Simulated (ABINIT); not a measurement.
# BN (P6_3/mmc): one start, several treatments of the self-energy

Wanted: the gap of BN (P6_3/mmc) under several approximations, with cost.

Calculated with ABINIT 10.8.3; PBE and many-body steps on it, plane waves.

**The experiments to reproduce.**

- Gap 5.98 eV: direct gap suggested from cathodoluminescence and absorption; cathodoluminescence and optical absorption; bulk crystal (high-quality single crystal, earlier work) (quoted in “Near band gap photoluminescence properties of hexagonal boron nitride”, 2008, arxiv:0804.2760).

### Step 1. Starting point

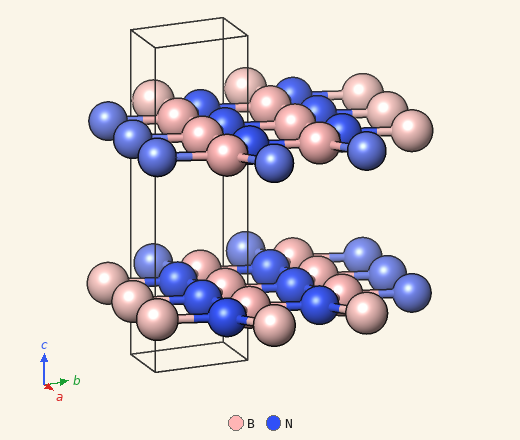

The cell as given, slightly off an axis (boron pink, nitrogen blue). 3×2×1 cells are drawn. Some periodic images of atoms are drawn too.

The cell and positions come from the Crystallography Open Database and are kept as given unless a step says otherwise.

### Step 2. Empty states on the mesh, 6×6×4 mesh, 123 bands

This step: ABINIT 10.8.3; DFT, PBE, plane waves, norm-conserving pseudopotentials.

The sums over transitions need many empty states on a uniform mesh; this step solves for them.

run.abi

```
acell 3*1.0 Angstrom
rprim 
  2.503989999987 0.000000000003 0.000000000000
  -1.251994999996 2.168518950810 0.000000000000
  0.000000000000 0.000000000000 6.661200000000
ntypat 2
znucl 5 7
natom 4
typat 1 1 2 2
xred 
  0.333333333333 0.666666666667 0.250000000000
  0.666666666667 0.333333333333 0.750000000000
  0.333333333333 0.666666666667 0.750000000000
  0.666666666667 0.333333333333 0.250000000000
pp_dirpath "pseudos"
pseudos "B.upf, N.upf"
ecut 36
ngkpt 6 6 4
nshiftk 1
shiftk 0 0 0
kptopt 1
chksymbreak 0
irdden 1
istwfk *1
nband 123
prtvol 0
optdriver 6
gwr_task "HDIAGO"
paral_kgb 0
occopt 1
indata_prefix "in"
outdata_prefix "out"
tmpdata_prefix "tmp"
```

On the command line:

```sh
$ OMP_NUM_THREADS=1 mpirun -n 4 abinit run.abi > log
```

Output:

```text
.Version 10.8.3 of ABINIT. v10.8.2 released Aug 2026.

 Symmetries : space group P6_3/m m c (#194); Bravais hP (primitive hexag.)
[... echo of the input left out ...]
== DATASET  1 ==================================================================
-   mpi_nproc: 4, omp_nthreads: 1 (-1 if OMP is not activated)

--- !DatasetInfo
iteration_state: {dtset: 1, }
dimensions: {natom: 4, nkpt: 21, mband: 123, nsppol: 1, nspinor: 1, nspden: 1, mpw: 2542, }
cutoff_energies: {ecut:  36.0, pawecutdg:  -1.0, }
[...]
Indirect band gap semiconductor
 Fundamental gap:     4.314 (eV)
   VBM:     2.782 (eV) at k: [ 3.3333E-01,  3.3333E-01,  5.0000E-01]
   CBM:     7.096 (eV) at k: [ 5.0000E-01,  0.0000E+00,  0.0000E+00]
 Direct gap:         4.670 (eV) at k: [ 3.3333E-01,  3.3333E-01,  5.0000E-01]

== END DATASET(S) ==============================================================
================================================================================

 -outvars: echo values of variables after computation  --------
           etotal      0.0000000000E+00
            nband         123
             nkpt          21
          spgroup         194
 [... the other variables as echoed above ...]

 Calculation completed.
```

Elapsed: 76 s, on 4 MPI ranks of Arm Neoverse V1, shared host; peak memory 1.6 GiB.

Numbers from this step:

- gap: 4.314 eV
- k of the valence top: 0.3333, 0.3333, 0.5
- k of the conduction bottom: 0.5, 0, 0
- least direct gap: 4.670 eV
- k points computed: 21
- lowest point of the top converged band, above the valence top: 107.8822 eV

On this mesh the gap is 4.314 eV.

The density comes from a self-consistent run that is not shown.

### Step 3. Screening, 6×6×4 mesh, 115 bands, screening to 190.5 eV

The RPA dielectric matrix is built and inverted for each q.

This step: RPA screening on PBE, plane waves, norm-conserving pseudopotentials.

Changes to run.abi since step 2:

```diff
@@ -22,10 +22,11 @@
 chksymbreak 0
-irdden 1
 istwfk *1
-nband 123
-prtvol 0
-optdriver 6
-gwr_task "HDIAGO"
-paral_kgb 0
 occopt 1
+irdwfk 1
+optdriver 3
+nband 115
+ecuteps 7
+inclvkb 2
+awtr 1
+symchi 1
 indata_prefix "in"
```

Output:

```text
.Version 10.8.3 of ABINIT. v10.8.2 released Aug 2026.

 Symmetries : space group P6_3/m m c (#194); Bravais hP (primitive hexag.)
[... echo of the input left out ...]
== DATASET  1 ==================================================================
-   mpi_nproc: 4, omp_nthreads: 1 (-1 if OMP is not activated)

--- !DatasetInfo
iteration_state: {dtset: 1, }
dimensions: {natom: 4, nkpt: 21, mband: 115, nsppol: 1, nspinor: 1, nspden: 1, mpw: 2542, }
cutoff_energies: {ecut:  36.0, pawecutdg:  -1.0, }
electrons: {nelect:   1.60000000E+01, charge:   0.00000000E+00, occopt:   1.00000000E+00, tsmear:   1.00000000E-02, }

 SCREENING: Calculation of the susceptibility and dielectric matrices

 Based on a program developped by R.W. Godby, V. Olevano, G. Onida, and L. Reining.
 Incorporated in ABINIT by V. Olevano, G.-M. Rignanese, and M. Torrent.
.Using double precision arithmetic ; gwpc =  8

[... cell and pseudopotentials left out ...]
--------------------------------------------------------------------------------

 ==== K-mesh for the wavefunctions ====
 Number of points in the irreducible wedge :    21
[... list of points left out ...]
 Together with 24 symmetry operations and time-reversal symmetry
 yields   144 points in the full Brillouin Zone.

 ==== Q-mesh for the screening function ====
 Number of points in the irreducible wedge :    21
[... list of points left out ...]
 Together with 24 symmetry operations and time-reversal symmetry
 yields   144 points in the full Brillouin Zone.

 setmesh: FFT mesh size selected  =    15x   15x   50
          total number of points  =        11250

 vcoul_init : cutoff-mode = AUXILIARY_FUNCTION
 q-points for optical limit:   1
     1)      0.000010    0.000020    0.000030

- screening: taking advantage of time-reversal symmetry
- Maximum band index for partially occupied states nbvw = 8
- Remaining bands to be divided among processors   nbcw = 107
- Number of bands treated by each node ~26

 Number of electrons calculated from density =   16.0000; Expected =   16.0000
 average of density, n =  0.065550
 r_s =    1.5386
 omega_plasma =   24.6969 [eV]

 calculating chi0 at frequencies [eV] :
  1    0.000000E+00    0.000000E+00
  2    0.000000E+00    2.469694E+01

--------------------------------------------------------------------------------
  q-point number  1        q = ( 0.000000, 0.000000, 0.000000) [r.l.u.]
--------------------------------------------------------------------------------
[... chi0 elements left out ...]
 For q-point:  0.000010 0.000020 0.000030
  dielectric constant =   4.2250
  dielectric constant without local fields =   4.5496

  Average fulfillment of the sum rule on Im[epsilon] for q-point    1 :     86.86  [%]
[... wings left out ...]
  q-point number  2        q = ( 0.166667, 0.000000, 0.000000) [r.l.u.]
--------------------------------------------------------------------------------
[... chi0 elements left out ...]
  Average fulfillment of the sum rule on Im[epsilon] for q-point    2 :     91.97  [%]

 [... 19 further q-points ...]
```

It took 93 s on 4 MPI ranks; peak memory 0.93 GiB; 6.2 min of CPU time.

This step gave:

```yaml
eps_infinity_with_local_fields_on_this_mesh_along_the_program_s_q_direction: 4.225
the_same_without_local_fields: 4.550
plasma_frequency: 24.70 eV
plane_waves_in_the_screening_matrix: 213
```

Local fields lower ε∞ by 7 %. On a Γ-centred mesh this coarse the value itself is usually too large, while a short band sum pulls it down.

### Step 4. G0W0, Godby-Needs plasmon pole

The self-energy is evaluated for the states that the input lists, and the levels follow from it, in one-shot runs by the linearised quasiparticle equation.

This step: G0W0 on PBE, plane waves, norm-conserving pseudopotentials.

Changes to run.abi since step 3:

```diff
@@ -25,8 +25,19 @@
 irdwfk 1
-optdriver 3
+optdriver 4
 nband 115
+gwcalctyp 0
+ecutsigx 36
+symsigma 1
+nkptgw 3
+kptgw 
+  0.3333333333 0.3333333333 0.5000000000
+  0.5000000000 0.0000000000 0.0000000000
+  0.0000000000 0.0000000000 0.0000000000
+bdgw 
+  7 10
+  7 10
+  7 10
 ecuteps 7
-inclvkb 2
-awtr 1
-symchi 1
+irdscr 1
+ppmodel 1
 indata_prefix "in"
```

Output:

```text
.Version 10.8.3 of ABINIT. v10.8.2 released Aug 2026.

 Symmetries : space group P6_3/m m c (#194); Bravais hP (primitive hexag.)
[... echo of the input left out ...]
== DATASET  1 ==================================================================
-   mpi_nproc: 4, omp_nthreads: 1 (-1 if OMP is not activated)

--- !DatasetInfo
iteration_state: {dtset: 1, }
dimensions: {natom: 4, nkpt: 21, mband: 115, nsppol: 1, nspinor: 1, nspden: 1, mpw: 2542, }
cutoff_energies: {ecut:  36.0, pawecutdg:  -1.0, }
electrons: {nelect:   1.60000000E+01, charge:   0.00000000E+00, occopt:   1.00000000E+00, tsmear:   1.00000000E-02, }

 SIGMA: Calculation of the GW corrections

 Based on a program developped by R.W. Godby, V. Olevano, G. Onida, and L. Reining.
 Incorporated in ABINIT by V. Olevano, G.-M. Rignanese, and M. Torrent.
.Using double precision arithmetic ; gwpc =  8

[... cell and pseudopotentials left out ...]
--------------------------------------------------------------------------------

 ==== K-mesh for the wavefunctions ====
 Number of points in the irreducible wedge :    21
[... list of points left out ...]
 Together with 24 symmetry operations and time-reversal symmetry
 yields   144 points in the full Brillouin Zone.

 ==== Q-mesh for screening function ====
 Number of points in the irreducible wedge :    21
[... list of points left out ...]
 Together with 24 symmetry operations and time-reversal symmetry
 yields   144 points in the full Brillouin Zone.

 vcoul_init : cutoff-mode = AUXILIARY_FUNCTION
 q-points for optical limit:   1
     1)      0.000010    0.000020    0.000030
 setmesh: FFT mesh size selected  =    24x   24x   72
          total number of points  =        41472

 Number of electrons calculated from density =   16.0000; Expected =   16.0000
 average of density, n =  0.065550
 r_s =    1.5386
 omega_plasma =   24.6969 [eV]

 === KS Band Gaps ===
  >>>> For spin  1
   Minimum direct gap =   4.6696 [eV], located at k-point      :   0.3333  0.3333  0.5000
   Fundamental gap    =   4.3142 [eV], Top of valence bands at :   0.3333  0.3333  0.5000
                                       Bottom of conduction at :   0.5000  0.0000  0.0000
 SIGMA fundamental parameters:
 PLASMON POLE MODEL  1
 number of plane-waves for SigmaX                 2481
 number of plane-waves for SigmaC and W            213
 number of plane-waves for wavefunctions          2481
 number of bands                                   115
 number of independent spin polarizations            1
 number of spinorial components                      1
 number of k-points in IBZ                          21
 number of q-points in IBZ                          21
 number of symmetry operations                      24
 number of k-points in BZ                          144
 number of q-points in BZ                          144
 number of frequencies for dSigma/dE                 9
 frequency step for dSigma/dE [eV]                0.25
 number of omega for Sigma on real axis              0
 max omega for Sigma on real axis  [eV]           0.00
 zcut for avoiding poles [eV]                     0.10

 EPSILON^-1 parameters (SCR file):
 dimension of the eps^-1 matrix on file            213
 dimension of the eps^-1 matrix used               213
 number of plane-waves for wavefunctions          2481
 number of bands                                   115
 number of q-points in IBZ                          21
 number of frequencies                               2
 number of real frequencies                          1
 number of imag frequencies                          1

 matrix elements of self-energy operator (all in [eV])

 Perturbative Calculation

--- !SelfEnergy_ee
iteration_state: {dtset: 1, }
kpoint     : [   0.333,    0.333,    0.500, ]
spin       : 1
KS_gap     :    4.670
QP_gap     :    6.242
Delta_QP_KS:    1.573
data: !SigmaeeData |
     Band     E0 <VxcDFT>   SigX SigC(E0)      Z dSigC/dE  Sig(E)    E-E0       E
        7   2.782 -16.630 -19.896   2.406   0.805  -0.242 -17.322  -0.691   2.090
        8   2.782 -16.630 -19.896   2.406   0.805  -0.242 -17.322  -0.691   2.090
        9   7.451 -10.920  -5.627  -4.234   0.832  -0.201 -10.039   0.881   8.333
       10   7.451 -10.920  -5.627  -4.234   0.832  -0.201 -10.039   0.881   8.333

--- !SelfEnergy_ee
iteration_state: {dtset: 1, }
kpoint     : [   0.500,    0.000,    0.000, ]
spin       : 1
KS_gap     :    4.750
QP_gap     :    6.271
Delta_QP_KS:    1.521
data: !SigmaeeData |
     Band     E0 <VxcDFT>   SigX SigC(E0)      Z dSigC/dE  Sig(E)    E-E0       E
        7   1.355 -14.859 -18.586   2.532   0.805  -0.242 -15.821  -0.963   0.392
        8   2.345 -16.389 -19.872   2.537   0.803  -0.245 -17.149  -0.759   1.586
[...]
--- !SelfEnergy_ee
iteration_state: {dtset: 1, }
kpoint     : [   0.000,    0.000,    0.000, ]
spin       : 1
KS_gap     :    6.581
QP_gap     :    7.832
Delta_QP_KS:    1.251
data: !SigmaeeData |
     Band     E0 <VxcDFT>   SigX SigC(E0)      Z dSigC/dE  Sig(E)    E-E0       E
[...]
8   1.476 -18.428 -22.714   3.144   0.812  -0.232 -19.355  -0.926   0.549
        9   8.056  -8.607  -4.485  -3.743   0.854  -0.171  -8.283   0.325   8.381
       10  13.045 -13.671  -7.109  -4.862   0.803  -0.245 -12.306   1.365  14.410

== END DATASET(S) ==============================================================
================================================================================

 -outvars: echo values of variables after computation  --------
           etotal      0.0000000000E+00
            nband         115
             nkpt          21
          spgroup         194
 [... the other variables as echoed above ...]

 Calculation completed.
```

The job ended after 26 s (4 MPI ranks; peak memory 1 GiB; 1.7 min of CPU time).

Numbers from this step:

* G0W0 gap on the points computed: 5.767 eV
* starting gap on the mesh: 4.314 eV
* k of the valence top: 0.3333, 0.3333, 0.5
* k of the conduction bottom: 0.5, 0, 0
* Z at the valence top: 0.805
* Z at the conduction bottom: 0.84
* least direct G0W0 gap on the computed points: 6.243 eV

The gap on the mesh goes from 4.31 eV to 5.77 eV, a correction of +1.45 eV.

### Step 5. G0W0, Hybertsen-Louie plasmon pole

Changes to run.abi since step 4:

```diff
@@ -41,3 +41,3 @@
 irdscr 1
-ppmodel 1
+ppmodel 2
 indata_prefix "in"
```

Output:

```text
.Version 10.8.3 of ABINIT. v10.8.2 released Aug 2026.

 Symmetries : space group P6_3/m m c (#194); Bravais hP (primitive hexag.)
[... echo of the input left out ...]
== DATASET  1 ==================================================================
-   mpi_nproc: 4, omp_nthreads: 1 (-1 if OMP is not activated)

--- !DatasetInfo
iteration_state: {dtset: 1, }
dimensions: {natom: 4, nkpt: 21, mband: 115, nsppol: 1, nspinor: 1, nspden: 1, mpw: 2542, }
cutoff_energies: {ecut:  36.0, pawecutdg:  -1.0, }
electrons: {nelect:   1.60000000E+01, charge:   0.00000000E+00, occopt:   1.00000000E+00, tsmear:   1.00000000E-02, }

 SIGMA: Calculation of the GW corrections

 Based on a program developped by R.W. Godby, V. Olevano, G. Onida, and L. Reining.
 Incorporated in ABINIT by V. Olevano, G.-M. Rignanese, and M. Torrent.
.Using double precision arithmetic ; gwpc =  8

[... cell and pseudopotentials left out ...]
--------------------------------------------------------------------------------

 ==== K-mesh for the wavefunctions ====
 Number of points in the irreducible wedge :    21
[... list of points left out ...]
 Together with 24 symmetry operations and time-reversal symmetry
 yields   144 points in the full Brillouin Zone.

 ==== Q-mesh for screening function ====
 Number of points in the irreducible wedge :    21
[... list of points left out ...]
 Together with 24 symmetry operations and time-reversal symmetry
 yields   144 points in the full Brillouin Zone.

 vcoul_init : cutoff-mode = AUXILIARY_FUNCTION
 q-points for optical limit:   1
     1)      0.000010    0.000020    0.000030
 setmesh: FFT mesh size selected  =    24x   24x   72
          total number of points  =        41472

 Number of electrons calculated from density =   16.0000; Expected =   16.0000
[...]
number of plane-waves for wavefunctions          2481
 number of bands                                   115
 number of q-points in IBZ                          21
 number of frequencies                               2
 number of real frequencies                          1
 number of imag frequencies                          1

 matrix elements of self-energy operator (all in [eV])

 Perturbative Calculation

--- !SelfEnergy_ee
iteration_state: {dtset: 1, }
kpoint     : [   0.333,    0.333,    0.500, ]
spin       : 1
KS_gap     :    4.670
QP_gap     :    6.512
Delta_QP_KS:    1.842
data: !SigmaeeData |
     Band     E0 <VxcDFT>   SigX SigC(E0)      Z dSigC/dE  Sig(E)    E-E0       E
        7   2.782 -16.630 -19.896   1.965   0.841  -0.189 -17.724  -1.094   1.688
        8   2.782 -16.630 -19.896   1.965   0.841  -0.189 -17.724  -1.094   1.688
        9   7.451 -10.920  -5.627  -4.425   0.862  -0.160 -10.172   0.748   8.200
[...]
--- !SelfEnergy_ee
iteration_state: {dtset: 1, }
kpoint     : [   0.500,    0.000,    0.000, ]
spin       : 1
KS_gap     :    4.750
QP_gap     :    6.530
Delta_QP_KS:    1.779
data: !SigmaeeData |
     Band     E0 <VxcDFT>   SigX SigC(E0)      Z dSigC/dE  Sig(E)    E-E0       E
[...]
--- !SelfEnergy_ee
iteration_state: {dtset: 1, }
kpoint     : [   0.000,    0.000,    0.000, ]
spin       : 1
KS_gap     :    6.581
QP_gap     :    7.961
Delta_QP_KS:    1.380
data: !SigmaeeData |
     Band     E0 <VxcDFT>   SigX SigC(E0)      Z dSigC/dE  Sig(E)    E-E0       E
[...]
9   8.056  -8.607  -4.485  -3.992   0.879  -0.138  -8.493   0.115   8.171
       10  13.045 -13.671  -7.109  -4.954   0.841  -0.190 -12.320   1.351  14.396

== END DATASET(S) ==============================================================
================================================================================

 -outvars: echo values of variables after computation  --------
           etotal      0.0000000000E+00
            nband         115
             nkpt          21
          spgroup         194
 [... the other variables as echoed above ...]

 Calculation completed.
```

Run time: 25 s. Hardware: 4 MPI ranks; peak memory 1 GiB; 99 s of CPU time.

Numbers from this step:

```
G0W0 gap on the points computed              : 6.017 eV
starting gap on the mesh                     : 4.314 eV
k of the valence top                         : 0.3333, 0.3333, 0.5
k of the conduction bottom                   : 0.5, 0, 0
Z at the valence top                         : 0.841
Z at the conduction bottom                   : 0.867
least direct G0W0 gap on the computed points : 6.512 eV
```

Against G0W0 in ABINIT (6×6×4 mesh, 115 bands, screening to 190.5 eV, Godby-Needs plasmon pole), the gap moves by +0.250 eV.

### Step 6. G0W0, von der Linden-Horsch plasmon pole

Changes to run.abi since step 5:

```diff
@@ -41,3 +41,3 @@
 irdscr 1
-ppmodel 2
+ppmodel 3
 indata_prefix "in"
```

Output:

```text
.Version 10.8.3 of ABINIT. v10.8.2 released Aug 2026.

 Symmetries : space group P6_3/m m c (#194); Bravais hP (primitive hexag.)
[... echo of the input left out ...]
== DATASET  1 ==================================================================
-   mpi_nproc: 4, omp_nthreads: 1 (-1 if OMP is not activated)

--- !DatasetInfo
iteration_state: {dtset: 1, }
dimensions: {natom: 4, nkpt: 21, mband: 115, nsppol: 1, nspinor: 1, nspden: 1, mpw: 2542, }
cutoff_energies: {ecut:  36.0, pawecutdg:  -1.0, }
[...]
Band     E0 <VxcDFT>   SigX SigC(E0)      Z dSigC/dE  Sig(E)    E-E0       E
[...]
9   8.056  -8.607  -4.485  -4.123   0.896  -0.116  -8.608  -0.000   8.056
       10  13.045 -13.671  -7.109  -5.013   0.862  -0.161 -12.337   1.334  14.379

== END DATASET(S) ==============================================================
================================================================================

 -outvars: echo values of variables after computation  --------
           etotal      0.0000000000E+00
            nband         115
             nkpt          21
          spgroup         194
 [... the other variables as echoed above ...]

 Calculation completed.
```

Elapsed: 10 s, on 4 MPI ranks; peak memory 0.95 GiB; 41 s of CPU time.

This step gave:

* G0W0 gap on the points computed: 5.763 eV
* starting gap on the mesh: 4.314 eV
* k of the valence top: 0.3333, 0.3333, 0.5
* k of the conduction bottom: 0.5, 0, 0
* least direct G0W0 gap on the computed points: 6.252 eV

Against G0W0 in ABINIT (6×6×4 mesh, 115 bands, screening to 190.5 eV, Godby-Needs plasmon pole), the gap moves by −0.004 eV.

(Continued in part 2 of 2.)

[Paths, hosts, dates, memory and timing lines, banners, echoed tables and standing remarks are left out of the program output.]

[Logs are printed without paths, hosts, clocks, repeated set-up lines and the standing remarks that a program may print on its own settings, such as how far it seeks lower states.]

[Runs of the session that timed out or met a known fault of the program may be left out.]

[Hosts, paths, dates, database ids (printed as entryN), source tags and the programs' standing remarks are cut or masked in the printed files.]

[G0W0 gaps are taken among the corrected bands and points alone; a level outside them can change the order at an edge.]

[Where the unnamed code stands beside ABINIT at settings called matched, ABINIT's density can come from a denser mesh and the files from another edition; pairs whose starting gaps differed by over 0.03 eV were left out, so agreement reads better than it is.]
